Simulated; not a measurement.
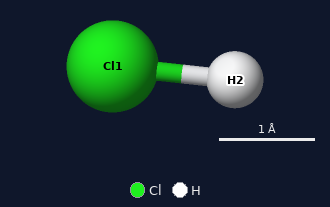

Fig. 1: The structure as given in the input (ball-and-stick view, seen at an oblique angle; atoms are numbered from 1 in the order of the input). Bond lengths as drawn: Cl–H 1.30 Å.

# Run report: HCl, single-point calculation

System: HCl.
Method: RKS B3LYP-D4/def2-TZVPPD.

The input adds 3 ghost centres (basis functions without nuclei or electrons, not drawn) at the places of a partner molecule, so the energy is that in the basis of the pair. The geometry: rigid move from PBE0-D4/def2-TZVP.

### Input
```yaml
crystal:
  periodic: [false, false, false]
  atoms:
    - {symbol: Cl, position_ang: [0.090378, -0.216033, -2.544056]}
    - {symbol: H, position_ang: [-0.099327, 0.096635, -1.297936]}
basis:
  gaussian:
    orbitals: "def2-TZVPPD.json"
    ghost_atoms:
      - {symbol: Se, position_ang: [-0.379310, 0.579278, 0.992218]}
      - {symbol: H, position_ang: [-0.667185, -0.834371, 1.261193]}
      - {symbol: H, position_ang: [1.054674, 0.362945, 1.217004]}
hamiltonian: {xc: {name: B3LYP}, dispersion: d4}
```

Run on 2 threads of Arm Neoverse V1, 23 GiB of memory available, shared host.

Command:
```bash
dft run in.yaml --threads 2 --pin off --events-out ev --progress --plain --max-ram 5222MiB
```

### The program's output
```
Functional definition: B3LYP
  name "B3LYP"
  cite "Stephens, Devlin, Chabalowski & Frisch, J. Phys. Chem. 98, 11623 (1994) doi:10.1021/j100096a001"
  cite "Becke, Phys. Rev. A 38, 3098 (1988) doi:10.1103/PhysRevA.38.3098"
  cite "Lee, Yang & Parr, Phys. Rev. B 37, 785 (1988) doi:10.1103/PhysRevB.37.785"
  cite "Vosko, Wilk & Nusair, Can. J. Phys. 58, 1200 (1980) doi:10.1139/p80-159"
  parameter a0 = 0.2
  parameter ax = 0.72
  parameter ac = 0.81
  exchange = (1 - a0 - ax)*slater_x + ax*b88_x + a0*exact_x
  correlation = (1 - ac)*vwn_rpa_c + ac*lyp_c
912 factors; their error is unknown
mean field evaluation 1: about -12539.7411 eV, gradient 1.0e1 eV
mean field evaluation 2: about -12539.7713 eV, gradient 1.1e1 eV
mean field evaluation 4: about -12540.0054 eV, gradient 3.5e-1 eV
mean field evaluation 8: about -12540.0318 eV, gradient 7.9e-4 eV
mean field -12540.03177424 eV, -460.8376677646 hartree, gradient 3.8e-5 eV, S^2 0.000000; 0 other end points of the search recorded, 0 dependent functions left out
reference -12540.03197744 eV, -460.8376752320 hartree; 9, 9 occupied and 150, 150 virtual orbitals, 912 factors
Total energy: -12540.04119474 eV, -460.8380139615 hartree
```

### Summary

| quantity | value |
| --- | --- |
| outcome | converged |
| total energy | −12540.0412 eV |
| mean-field energy | −12540.0320 eV |
| dispersion energy | −0.0092 eV |
| SCF solution under orbital rotations | stable |
| wall time | 1.6 s (CPU time 3.1 s) |
| peak memory | 0.36 GiB |
